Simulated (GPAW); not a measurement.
# Bilayer T-MgI2: surface electronic structure, part 3 of 3

Wanted: the bands by layer, the work function or ionisation potential, and valence spectra of bilayer T-MgI2. Spin–orbit coupling is left out of the bands unless a step names it.

GPAW 26.7.0; DFT, PBEsol, PAW datasets of GPAW, plane waves, scalar-relativistic.

So far, gap on the k-mesh (eV): step 3 (relaxing the atoms) 3.60.

## (4) Bands by layer

The main run: bands along the zone's path, each state's share in the top and middle regions, the DOS and the planar potential.

The input, run.py:

```python
import json
import numpy as np
from ase import Atoms
from ase.parallel import paropen
from gpaw import GPAW, PW, FermiDirac, Mixer, MixerDif, setup_paths

setup_paths.insert(0, '.')
atoms = Atoms(['I', 'Mg', 'I', 'I', 'Mg', 'I'],
              cell=[[4.14, 0.0, 0.0], [-2.07, 3.585345, 0.0], [0.0, 0.0, 25.32]],
              scaled_positions=[[0.333333, 0.666667, 0.701715], [0.0, 0.0, 0.635962], [0.666667, 0.333333, 0.570239], [0.333333, 0.666667, 0.429761], [-0.0, -0.0, 0.364038], [0.666667, 0.333333, 0.298285]],
              pbc=(True, True, True))
params = dict(mode=PW(420),
              xc='PBEsol',
              kpts={'size': (6, 6, 1), 'gamma': True},
              occupations=FermiDirac(0.02),
              nbands=-12,
              maxiter=200,
              txt='gs.txt',
              mixer=Mixer(0.05, 8, 80))
atoms.calc = calc = GPAW(**params)
atoms.get_potential_energy()
ef = calc.get_fermi_level()
nk, ns = len(calc.get_ibz_k_points()), calc.get_number_of_spins()
out = dict(free=atoms.get_potential_energy(force_consistent=True), ef=ef, nel=calc.get_number_of_electrons(), cell=atoms.cell[:], frac=atoms.get_scaled_positions(wrap=False),
           eig=[[calc.get_eigenvalues(k, s) for k in range(nk)] for s in range(ns)], forces=atoms.get_forces(apply_constraint=False))
out['v'] = calc.get_electrostatic_potential().mean(axis=(0, 1))
out['site_potential'] = calc.get_atomic_electrostatic_potentials()
dos = calc.dos(shift_fermi_level=False)
e = ef + np.arange(-30, 12, 0.05)
out['e'], out['dos'] = e - ef, dos.raw_dos(e, width=0.12)
kpts = [[0.333333, 0.333333, 0.0], [0.316667, 0.316667, 0.0], [0.3, 0.3, 0.0], [0.283333, 0.283333, 0.0], ..., [0.35, 0.3, 0.0]]  # list cut here
bands = calc.fixed_density(kpts=kpts, symmetry='off', txt='bands.txt', convergence={'bands': -3})
out['band_e'] = [[bands.get_eigenvalues(k, s) for k in range(len(kpts))] for s in range(ns)]
bands.write('bands.gpw', mode='all')
with paropen('out.json', 'w') as f:
    json.dump(out, f, default=lambda a: a.tolist())
```

On the command line:

```
$ gpaw-setup -f PBEsol I > setup.log
$ gpaw-setup -f PBEsol Mg > setup.log
$ OMP_NUM_THREADS=1 mpirun -n 4 gpaw python run.py > run.log
```

Numbers of over 12 decimals in the logs are rounded to 6 here.

The program printed:

```text
__  _  _
 | _ |_)|_||  |
 |__||  | ||/\| - 26.7.0

units:  Angstrom and eV
cores:  4
OpenMP: True

Versions:

Paths:

Git-hashes:

OMP_NUM_THREADS: 1

Environment variables:
  GPAW_CPUPY:          False
  GPAW_DEBUG:          False
  GPAW_MPI_BACKEND:    cgpaw
  GPAW_MPI_OPTIONS:    None
  GPAW_NO_C_EXTENSION: False
  GPAW_NO_GPU_MPI:     False
  GPAW_TRACE:          False
  GPAW_USE_GPUS:       False

Input parameters:
  mode=PW(ecut=420.0),
  kpts=MonkhorstPack(size=(6, 6, 1), gamma=True),
  maxiter=200,
  mixer=Pulay(name='pulay', nmaxold=8, beta=0.05, weight=80, sigma=0.015, g_ss=None),
  nbands=-12,
  occupations=Occupations(name='fermi-dirac', width=0.02, fixmagmom=False),
  xc=XC(name='PBEsol')

Diagonalizing LCAO Hamiltonian
Converting LCAO to pw mode

         I

       Mg
             I

         I

       Mg

             I

Atoms  # Å, Bohr magnetons
|   | symbol |         x |        y |         z |    initial magnetic moments |
|---|--------|-----------|----------|-----------|-----------------------------|
| 0 |      I | -0.000002 | 2.390231 | 17.767424 | ( 0.0000,  0.0000,  0.0000) |
| 1 |     Mg |  0.000000 | 0.000000 | 16.102558 | ( 0.0000,  0.0000,  0.0000) |
| 2 |      I |  2.070002 | 1.195114 | 14.438451 | ( 0.0000,  0.0000,  0.0000) |
| 3 |      I | -0.000002 | 2.390231 | 10.881549 | ( 0.0000,  0.0000,  0.0000) |
| 4 |     Mg |  0.000000 | 0.000000 |  9.217442 | ( 0.0000,  0.0000,  0.0000) |
| 5 |      I |  2.070002 | 1.195114 |  7.552576 | ( 0.0000,  0.0000,  0.0000) |

Unit cell  # Å
| periodic |         x |        y |         z |   lengths |     angles |
|----------|-----------|----------|-----------|-----------|------------|
|      yes |  4.140000 | 0.000000 |  0.000000 |  4.140000 |  90.000000 |
|      yes | -2.070000 | 3.585345 |  0.000000 |  4.140000 |  90.000000 |
|      yes |  0.000000 | 0.000000 | 25.320000 | 25.320000 | 120.000001 |

Number of symmetries: 2
Symmetry operations  # r_c * U_cc + t_c -> r_c
|   | kind |            matrix            |
|---|------|------------------------------|
| 0 |  E   |  1, 0, 0,  0, 1, 0,  0, 0, 1 |
| 1 |  i   | -1, 0, 0,  0,-1, 0,  0, 0,-1 |

BZ-sampling:
  Number of BZ points: 36
  Number of IBZ points: 20

  Monkhorst-Pack size: [6, 6, 1]
  Monkhorst-Pack shift: [0.083333, 0.083333, 0.0]

K-points  # in reciprocal-cell coordinates
|     |                                coordinates |     weight |
|-----|--------------------------------------------|------------|
|   0 | (  0.00000000,   0.00000000,   0.00000000) | 0.02777778 |
|   1 | (  0.00000000,   0.16666667,   0.00000000) | 0.05555556 |
|   2 | (  0.00000000,   0.33333333,   0.00000000) | 0.05555556 |
|   3 | (  0.00000000,   0.50000000,   0.00000000) | 0.02777778 |
|   4 | (  0.16666667,  -0.33333333,   0.00000000) | 0.05555556 |
|   5 | (  0.16666667,  -0.16666667,   0.00000000) | 0.05555556 |
|   6 | (  0.16666667,   0.00000000,   0.00000000) | 0.05555556 |
|   7 | (  0.16666667,   0.16666667,   0.00000000) | 0.05555556 |
|   8 | (  0.16666667,   0.33333333,   0.00000000) | 0.05555556 |
|   9 | (  0.16666667,   0.50000000,   0.00000000) | 0.05555556 |
| ... |                                            |            |
|  19 | (  0.50000000,   0.50000000,   0.00000000) | 0.02777778 |

Plane wave coefficients: 7382
Cutoff: 420.0 eV

Spin-components: 1 (collinear spins)
Bands:           36
Projectors:      30
Spin-degeneracy: 2
Datatype:        complex128

  Storage: CPU
  Wave functions: 83_232_000 bytes (20_808_000 per core)
  Projectors: 57_800_000 bytes (14_450_000 per core)

Parallelization:
  kpt:    4
  domain: 1
  band:   1

Density:
  Valence electrons: 48.0
  Components: 1
  Grid points: [ 20  20 120]
  Charge: 0.0  # |e|

Potential:
  Grid points: [ 20  20 120]

species:
  I:
    name:    Iodine
    Z:       53.0
    valence: 7
    core:    46
    charge:  0.0  # [|e|]
    compensation charges:
      type: gauss
      rc: 0.37  # [Å]
      lmax: 2
    cutoffs:
      filter: 2.06  # [Å]
      core: 2.90  # [Å]
    projectors
    | kind |    occ | energy [eV] | rcut [Å] |
    |------|--------|-------------|----------|
    |   5s |  2.000 |     -17.423 |    1.164 |
    |   5p |  5.000 |      -7.100 |    1.164 |
    |    s |        |       9.788 |    1.164 |
    |    p |        |      20.112 |    1.164 |
    |    d |        |       0.000 |    1.164 |

    Using partial waves for I as LCAO basis

  Mg:
    name:    Magnesium
    Z:       12.0
    valence: 10
    core:    2
    charge:  0.0  # [|e|]
    compensation charges:
      type: gauss
      rc: 0.33  # [Å]
      lmax: 2
    cutoffs:
      filter: 1.86  # [Å]
      core: 0.54  # [Å]
    projectors
    | kind |    occ | energy [eV] | rcut [Å] |
    |------|--------|-------------|----------|
    |   2s |  2.000 |     -79.588 |    1.090 |
    |   3s |  2.000 |      -4.679 |    1.090 |
    |   2p |  6.000 |     -46.550 |    1.085 |
    |   3p |  0.000 |      -1.306 |    1.085 |
    |    d |        |       0.000 |    1.037 |

    Using partial waves for Mg as LCAO basis

Reference energy: -784715.371796  # eV

eigensolver:
  PPCG
  Converge bands: occupied
  niter=2

density mixing:
  Pulay-Mixer
  Linear mixing parameters: 0.05
  Old densities: 8
  Fourier metric: weight=80, sigma=0.015

occupation numbers:
  Fermi-Dirac:
    width: 0.0200  # eV

poisson solver:
  ecut: 3360.0  # eV

xc functional:
  name: PBEsol with 2 nearest neighbor stencil

Initialization done in: 2.667 s

convergence criteria:
- Maximum [total energy] change in last 3 cyles: 0.0005 eV / valence electron
- Maximum integral of absolute [dens]ity change: 0.0001 electrons / valence electron
- Maximum integral of absolute [eigenst]ate change: 4e-08 eV^2 / valence electron
maximum number of iterations: 200

SCF iterations
|iter     |     time |      energy | eigst |  dens |
|---------|----------|-------------|-------|-------|
|iter:   1|       0s |  -17.077641 | -0.25 |       |
|iter:   2|       1s |  -17.067993 | -1.69 | -1.40 |
|iter:   3|       2s |  -16.917903 | -2.14 | -1.43 |
|iter:   4|       2s |  -16.917747 | -2.26 | -1.64 |
|iter:   5|       3s |  -16.904512c| -2.82 | -1.81 |
|iter:   6|       4s |  -16.904272c| -3.20 | -2.18 |
|iter:   7|       4s |  -16.902548c| -3.95 | -2.61 |
|iter:   8|       5s |  -16.902605c| -4.47 | -3.22 |
|iter:   9|       6s |  -16.902517c| -4.98 | -3.18 |
|iter:  10|       6s |  -16.902511c| -5.33 | -3.62 |
|iter:  11|       7s |  -16.902510c| -5.83 | -4.00c|
|iter:  12|       8s |  -16.902510c| -6.16 | -4.12c|
|iter:  13|       8s |  -16.902510c| -6.55 | -4.62c|
|iter:  14|       9s |  -16.902510c| -6.91 | -4.96c|
|iter:  15|      10s |  -16.902510c| -7.24 | -5.40c|
|iter:  16|      10s |  -16.902510c| -7.52c| -5.62c|

Converged in 16 steps
SCF loop duration: 10.366 s (0.648 s/step)
Energy contributions relative to reference atoms: (reference = -784715.371796)

Energy contributions:
  Kinetic:          23.464906
  Coulomb:         -21.127692
  Zero:             -0.145461
  External:          0.000000
  Xc:              -19.094263
  Entropy:          -0.000000
  Spinorbit:         0.000000
  ----------------------------
  Free energy:     -16.902510
  Extrapolated:    -16.902510

dipole moment: (-5.943565, -10.294557, 0.000446)  # |e|*Ang

Fermi level: 0.487
Eigenvalues  # (at kpt = [0.000, 0.000, 0.000])
| band index |      eig [eV] | occ [0-2] |
|------------|---------------|-----------|
|          0 |       -76.554 |     2.000 |
|        ... |               |           |
|         16 |        -2.014 |     2.000 |
|         17 |        -1.980 |     2.000 |
|         18 |        -1.964 |     2.000 |
|         19 |        -1.964 |     2.000 |
|         20 |        -1.720 |     2.000 |
|         21 |        -1.720 |     2.000 |
|         22 |        -1.673 |     2.000 |
|         23 |        -1.673 |     2.000 |
|         24 |         2.229 |     0.000 |
|         25 |         2.716 |     0.000 |
|         26 |         3.129 |     0.000 |
|         27 |         3.168 |     0.000 |
|         28 |         4.346 |     0.000 |
|         29 |         4.502 |     0.000 |
|         30 |         5.000 |     0.000 |
|         31 |         5.000 |     0.000 |
|        ... |               |           |
|         35 |         6.211 |     0.000 |

Gap: 3.598 eV
Transition (v -> c):
  (s=0, k=0, n=23, [0.00, 0.00, 0.00]) -> (s=0, k=3, n=24, [0.00, 0.50, 0.00])
Direct/indirect transitions are different
Direct gap: 3.902 eV
Transition at: (s=0, k=0, n=23, [0.00, 0.00, 0.00])

Forces  # eV/Ang
|        x |        y |        z |
|----------|----------|----------|
|  0.00000 | -0.00000 |  0.00425 |  # I    0
|  0.00000 |  0.00000 |  0.00917 |  # Mg   1
| -0.00000 |  0.00000 |  0.00737 |  # I    2
|  0.00000 | -0.00000 | -0.00737 |  # I    3
| -0.00000 | -0.00000 | -0.00917 |  # Mg   4
| -0.00000 |  0.00000 | -0.00425 |  # I    5

Force computation time: 0.096  # s
```

Run time: 70 s. Hardware: 4 MPI ranks of AMD EPYC 9R45, shared host; 4.6 min of CPU time.

This step gave:

* Fermi energy: 0.4871 eV
* ionisation potential, upper face: 6.4 eV
* upper vacuum level less the lowest empty level (Kohn–Sham affinity): 2.802 eV
* ionisation potential, lower face: 6.4 eV

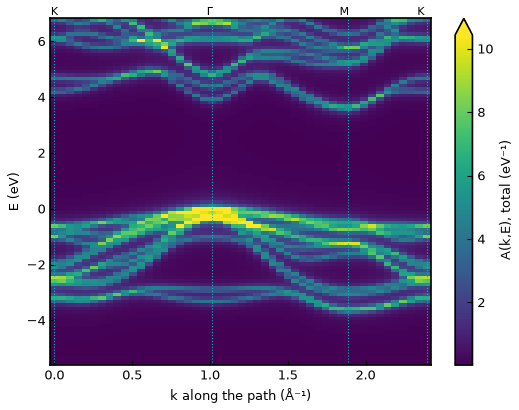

A(k,E), total over k along the path and E. Zero: valence-band maximum.

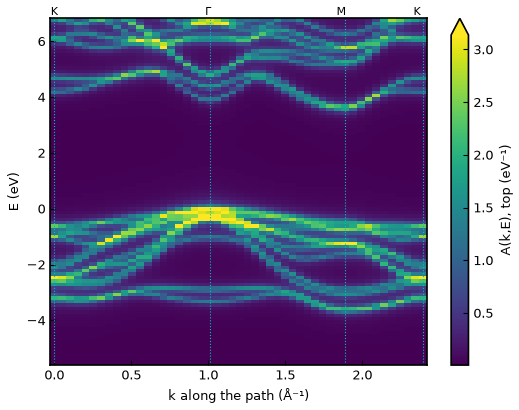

A(k,E), top over k along the path and E. Zero: valence-band maximum.

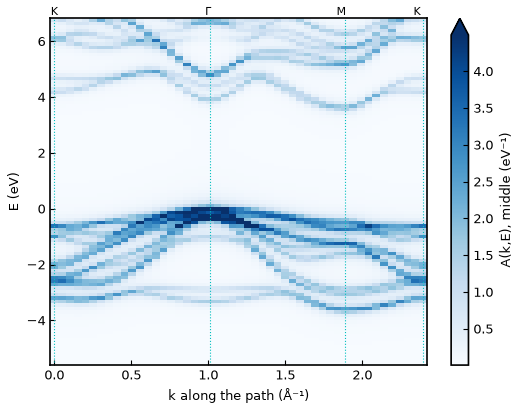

A(k,E), middle over k along the path and E. Zero: valence-band maximum.

Peaks of A(k,E) at the labelled points: for each region the eleven nearest the zero at most, each over 6 % of that point's highest, and the highest may be left out; weight and spread sum the levels within three half widths or 0.3 eV, so near peaks share levels. Peaks of the spectral function, the first 40 of 97 rows:

| point | weight on | E (eV) | A (1/eV) | weight near the peak | rms spread of levels (eV) |
| --- | --- | --- | --- | --- | --- |
| K | total | -3.22 | 6.456 | 2 | 0.043 |
| K | total | -2.64 | 9.438 | 4 | 0.098 |
| K | total | -2.46 | 9.444 | 4 | 0.098 |
| K | total | -2.08 | 5.472 | 2 | 0.077 |
| K | total | -1.94 | 5.263 | 2 | 0.077 |
| K | total | -0.98 | 8.465 | 2 | 0 |
| K | total | -0.64 | 8.451 | 2 | 0 |
| K | total | 4.2 | 4.082 | 1 | 0 |
| K | total | 4.68 | 4.099 | 1 | 0 |
| K | total | 6.08 | 8.081 | 2 | 0 |
| K | total | 6.84 | 8.048 | 2 | 0 |
| K | top | -3.2 | 2.051 | 0.631 | 0.043 |
| K | top | -2.64 | 2.675 | 1.247 | 0.097 |
| K | top | -2.46 | 3.191 | 1.247 | 0.097 |
| K | top | -2.08 | 1.596 | 0.556 | 0.077 |
| K | top | -1.94 | 1.436 | 0.556 | 0.077 |
| K | top | -0.98 | 2.767 | 0.658 | 0 |
| K | top | -0.64 | 2.467 | 0.58 | 0 |
| K | top | 4.2 | 1.392 | 0.34 | 0 |
| K | top | 4.68 | 1.557 | 0.382 | 0 |
| K | top | 6.08 | 2.675 | 0.661 | 0 |
| K | top | 6.84 | 3.081 | 0.769 | 0 |
| K | middle | -3.24 | 2.42 | 0.738 | 0.043 |
| K | middle | -2.64 | 4.088 | 1.506 | 0.096 |
| K | middle | -2.46 | 3.062 | 1.506 | 0.096 |
| K | middle | -2.08 | 2.28 | 0.889 | 0.077 |
| K | middle | -1.94 | 2.391 | 0.889 | 0.077 |
| K | middle | -0.98 | 2.932 | 0.683 | 0 |
| K | middle | -0.64 | 3.516 | 0.84 | 0 |
| K | middle | 4.2 | 1.298 | 0.32 | 0 |
| K | middle | 4.68 | 0.984 | 0.237 | 0 |
| K | middle | 6.08 | 2.726 | 0.677 | 0 |
| K | middle | 6.84 | 1.869 | 0.457 | 0 |
| Γ | total | -3.32 | 4.146 | 1 | 0 |
| Γ | total | -2.9 | 4.146 | 1 | 0 |
| Γ | total | -1.02 | 4.317 | 1 | 0 |
| Γ | total | -0.32 | 19.51 | 7 | 0.122 |
| Γ | total | -0.02 | 16.06 | 7 | 0.136 |
| Γ | total | 3.9 | 4.177 | 1 | 0 |
| Γ | total | 4.38 | 4.341 | 1 | 0 |

The planar mean, electrostatic potential oscillates, so the rows of the table below give means over windows of 1 Å about each position, cut where the curve ends. Its maxima inside the range that stand out by 2 % of the span (Å: eV): 8.5: -0.529, 9.9: -0.563, 12.7: 5.93, 15.4: -0.563, 16.8: -0.529. Its minima: 7.6: -13.3, 9.2: -3.43, 10.9: -13.4, 14.5: -13.4, 16.1: -3.43, 17.7: -13.3.

From the valence-band maximum. The planar mean, electrostatic potential by z; means over each step:

| z (Å) | planar mean, electrostatic potential (eV) |
| --- | --- |
| 0 | 6.40 |
| 1 | 6.40 |
| 2 | 6.40 |
| 3 | 6.40 |
| 4 | 6.40 |
| 5 | 6.36 |
| 6 | 5.64 |
| 7 | -3.60 |
| 8 | -6.82 |
| 9 | -2.17 |
| 10 | -2.34 |
| 11 | -9.37 |
| 12 | 3.74 |
| 13 | 5.26 |
| 14 | -5.52 |
| 15 | -5.40 |
| 16 | -2.31 |
| 17 | -3.14 |
| 18 | -8.37 |
| 19 | 4.47 |
| 20 | 6.30 |
| 21 | 6.39 |
| 22 | 6.40 |
| 23 | 6.40 |
| 24 | 6.40 |
| 25 | 6.40 |

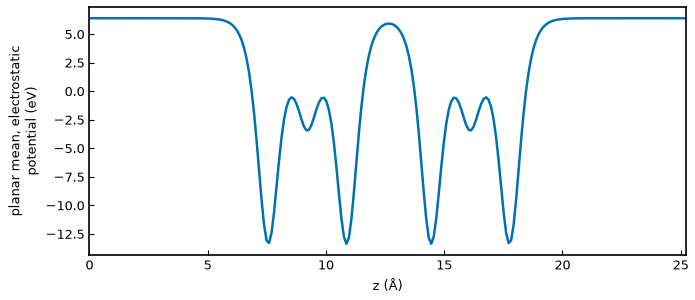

Planar mean, electrostatic potential, plotted against z.

The DOS has structure finer than the step of the table below, so its rows give means over 1 eV, whole bins alone (the curve runs from -13.2 to 6.46 eV). Peaks (eV: height): -11.1: 16.8, -2.8: 7.49, -1.8: 7.45, -1.4: 7.95, -0.6: 14.9, 4.3: 5.78, 6.2: 11.4.

DOS against E, zero at the valence-band maximum; means over each step:

| E (eV) | DOS (states/eV/cell) |
| --- | --- |
| -12 | 1.71 |
| -11 | 6.29 |
| -10 | 0 |
| -9 | 0 |
| -8 | 0 |
| -7 | 0 |
| -6 | 0 |
| -5 | 0 |
| -4 | 0.426 |
| -3 | 5.96 |
| -2 | 4.55 |
| -1 | 9.49 |
| 0 | 3.57 |
| 1 | 0 |
| 2 | 0 |
| 3 | 0.0449 |
| 4 | 2.45 |
| 5 | 2.68 |

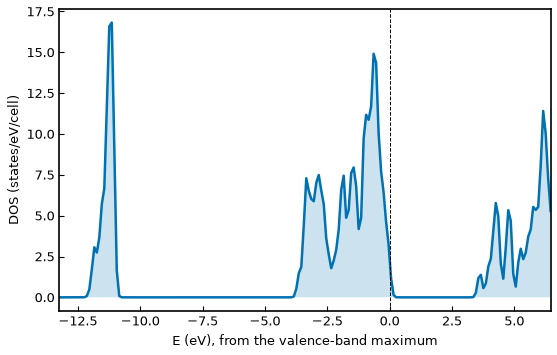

DOS, plotted against E.

Electrostatic potential energy averaged over the atom's compensation charge by atom:

| atom | electrostatic potential energy averaged over the atom's compensation charge (eV) |
| --- | --- |
| I1 | -141 |
| Mg2 | -57 |
| I3 | -141 |
| I4 | -141 |
| Mg5 | -57 |
| I6 | -141 |

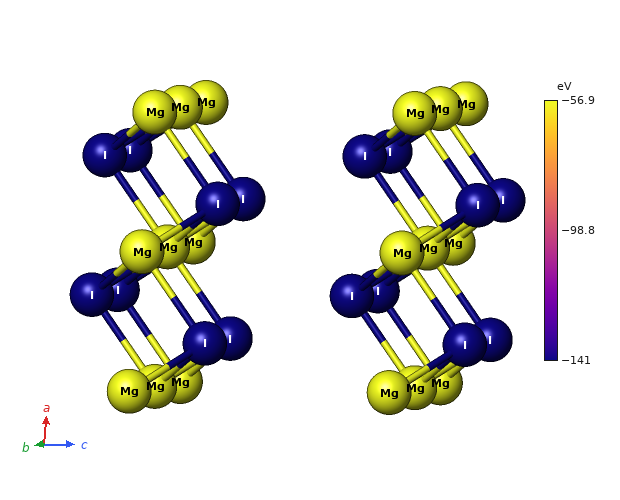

Atoms coloured by electrostatic potential energy averaged over the atom's compensation charge. 2×2×1 cells are drawn. Some periodic images of atoms are drawn too.

States with weight above 0.08 nearest the zero at K of the zone, within the window kept, -3.6 to 6.9 eV (levels that the program groups as degenerate share a row):

| E (eV) | weight, total | weight, top | weight, middle |
| --- | --- | --- | --- |
| -3.26 | 1.00 | 0.29 | 0.41 |
| -3.17 | 1.00 | 0.34 | 0.33 |
| -2.64 | 2.00 | 0.55 | 0.91 |
| -2.45 | 2.00 | 0.70 | 0.60 |
| -2.08 | 1.00 | 0.29 | 0.41 |
| -1.93 | 1.00 | 0.26 | 0.47 |
| -0.98 | 2.00 | 0.66 | 0.68 |
| -0.64 | 2.00 | 0.58 | 0.84 |
| 4.21 | 1.00 | 0.34 | 0.32 |
| 4.69 | 1.00 | 0.38 | 0.24 |

States with weight above 0.08 nearest the zero at Γ of the zone, within the window kept, -3.6 to 6.9 eV (levels that the program groups as degenerate share a row):

| E (eV) | weight, total | weight, top | weight, middle |
| --- | --- | --- | --- |
| -3.32 | 1.00 | 0.31 | 0.38 |
| -2.90 | 1.00 | 0.38 | 0.23 |
| -1.03 | 1.00 | 0.33 | 0.33 |
| -0.34 | 2.00 | 0.48 | 1.04 |
| -0.31 | 1.00 | 0.30 | 0.40 |
| -0.29 | 2.00 | 0.63 | 0.75 |
| -0.05 | 2.00 | 0.65 | 0.70 |
| 0.00 | 2.00 | 0.51 | 0.98 |
| 3.90 | 1.00 | 0.31 | 0.38 |
| 4.39 | 1.00 | 0.38 | 0.23 |

States with weight above 0.08 nearest the zero at M of the zone, within the window kept, -3.6 to 6.9 eV (levels that the program groups as degenerate share a row):

| E (eV) | weight, total | weight, top | weight, middle |
| --- | --- | --- | --- |
| -3.07 | 1.00 | 0.32 | 0.35 |
| -2.89 | 1.00 | 0.30 | 0.39 |
| -1.63 | 1.00 | 0.30 | 0.41 |
| -1.27 | 1.00 | 0.36 | 0.28 |
| -1.27 | 1.00 | 0.26 | 0.47 |
| -1.19 | 1.00 | 0.32 | 0.35 |
| -0.77 | 1.00 | 0.28 | 0.43 |
| -0.72 | 1.00 | 0.34 | 0.33 |
| -0.55 | 1.00 | 0.30 | 0.39 |
| -0.43 | 1.00 | 0.25 | 0.50 |

The largest force component on a free atom is 0.009 eV/Å, so the atoms are at rest for these settings too.

## (5) Summary of results

| Item | Value |
| --- | --- |
| ionisation potential | 6.40 eV |
| electron affinity (Kohn–Sham) | 2.80 eV |

**Reading.** The valence top of bilayer T-MgI2 lies 6.40 eV below the vacuum and the lowest empty level 2.80 eV. The gap on the path is indirect, from Γ to M. The scalar-relativistic gap is 0.17 eV wider than in the crystal as given, the usual direction, since the bands that disperse along the stacking narrow in few sheets; relaxation of the sheet may add to it. The in-plane lattice is the parent's, not this functional's own, and band edges are sensitive to such strain. Spin–orbit coupling is left out, which matters for the heavy atoms here. The affinity uses the Kohn–Sham gap, which is too small, so the true affinity is lower and the true ionisation potential usually higher.

[Logs are printed without paths, hosts, clocks, repeated set-up lines and the standing remarks that a program may print on its own settings, such as how far it seeks lower states.]

[Hosts, paths, dates, database ids (printed as entryN), source tags and the programs' standing remarks are cut or masked in the printed files.]

[Maps of the electrostatic potential energy from the unnamed code leave out the sawtooth potential of an applied field or a dipole correction, so their vacuum need not be flat; work functions include it.]
